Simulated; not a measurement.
Run report: SiH$_{3}$Cl, single-point calculation

- system: SiH$_{3}$Cl
- method: RKS r2SCAN-D4/def2-TZVPPD

The input adds 2 ghost centres (basis functions without nuclei or electrons, not drawn) at the places of a partner molecule, so the energy is that in the basis of the pair. The geometry: rigid move from PBE0-D4/def2-TZVP.

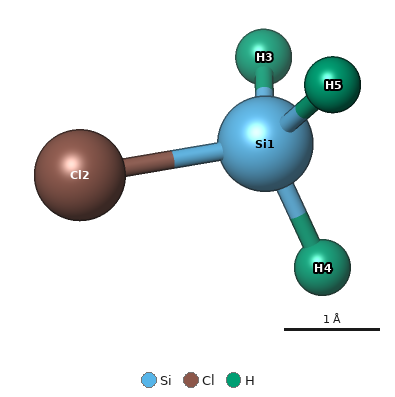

**Figure 1.** The input geometry (ball-and-stick view, seen at a tilt; atoms are numbered from 1 in the order of the input). Bond lengths as drawn: Cl–Si 2.06 Å and H–Si 1.48 Å.

## Input
```yaml
crystal:
  periodic: [false, false, false]
  atoms:
    - {symbol: Si, position_ang: [-0.100692, 0.161919, 1.093743]}
    - {symbol: Cl, position_ang: [0.175936, 0.486011, 3.108064]}
    - {symbol: H, position_ang: [1.188125, 0.424844, 0.413450]}
    - {symbol: H, position_ang: [-1.146983, 1.093218, 0.618369]}
    - {symbol: H, position_ang: [-0.514421, -1.246299, 0.909101]}
basis:
  gaussian:
    orbitals: "def2-TZVPPD.json"
    ghost_atoms:
      - {symbol: Cl, position_ang: [-0.458783, -0.372852, -2.528338]}
      - {symbol: H, position_ang: [0.800856, -0.417238, -2.749446]}
hamiltonian: {xc: r2scan, dispersion: d4}
```

Launch command:
```bash
dft run in.yaml --threads 4 --pin off --events-out ev --progress --plain --max-ram 9574MiB
```

## Log
```
Functional definition: r2SCAN
  name "r2SCAN"
  cite "Furness, Kaplan, Ning, Perdew & Sun, J. Phys. Chem. Lett. 11, 8208 (2020) doi:10.1021/acs.jpclett.0c02405"
  cite "Furness, Kaplan, Ning, Perdew & Sun, J. Phys. Chem. Lett. 11, 9248 (2020) doi:10.1021/acs.jpclett.0c03077"
  parent r2scan
  parameter k0 = 0.174
  parameter k1 = 0.065
  parameter a1 = 4.9479
  exchange = r2scan_x(k0 = k0, k1 = k1, a1 = a1)
  correlation = r2scan_c
1181 factors; their error is unknown
mean field evaluation 1: about -20448.7608 eV, gradient 1.4e1 eV
mean field evaluation 2: about -20449.0540 eV, gradient 1.1e1 eV
mean field evaluation 4: about -20449.3163 eV, gradient 8.4e-1 eV
mean field evaluation 8: about -20449.2971 eV, gradient 2.6e-1 eV
mean field -20449.29717305 eV, -751.4978100780 hartree, gradient 7.2e-5 eV, S^2 0.000000; 0 other end points of the search recorded, 0 dependent functions left out
reference -20449.29719162 eV, -751.4978107605 hartree; 17, 17 occupied and 201, 201 virtual orbitals, 1181 factors
Total energy: -20449.31347323 eV, -751.4984090988 hartree
```

## Summary

```csv
quantity,value
outcome,converged
total energy,−20449.3135 eV
mean-field energy,−20449.2972 eV
dispersion energy,−0.0163 eV
SCF solution under orbital rotations,stable
hardware,"4 threads of AMD EPYC, 31 GiB of memory available, shared host"
wall time,0.95 s (CPU time 3.1 s)
peak memory,0.45 GiB
```
